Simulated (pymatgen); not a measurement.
# RbIO₃: powder lines when the lattice is scaled

RbIO₃ (space group R3m, No. 160), with a = 6.375 Å and c = 7.866 Å (computed by DFT). Kinematic patterns for Co Kα radiation (1.7903 Å), computed for this cell and for copies with all axes scaled by −2.0 % and +0.5 %.

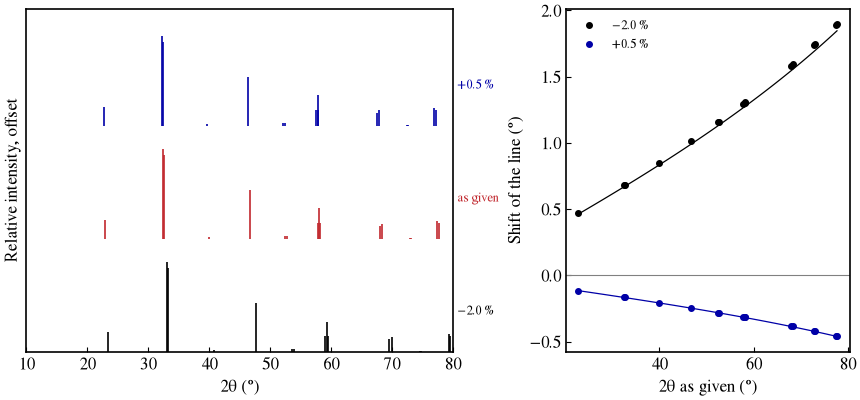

When every axis shrinks by 2.0 %, (101) at 22.85° moves by 0.47° and (312) at 77.70° by 1.90°. Differentiating Bragg's law gives Δ(2θ) = −2 tan θ · Δd/d (the curves on the right), so the same strain shifts lines at high angles most. That's why lattice constants are best taken from them. The structure is taken as given: this run doesn't tell whether it is the form that the compound takes at room conditions.

Measured cost of the runs behind these results (pymatgen, X-ray powder pattern, RbIO3): 3 runs, 1.5 s each, on 1 thread of Arm Neoverse V1, shared host.
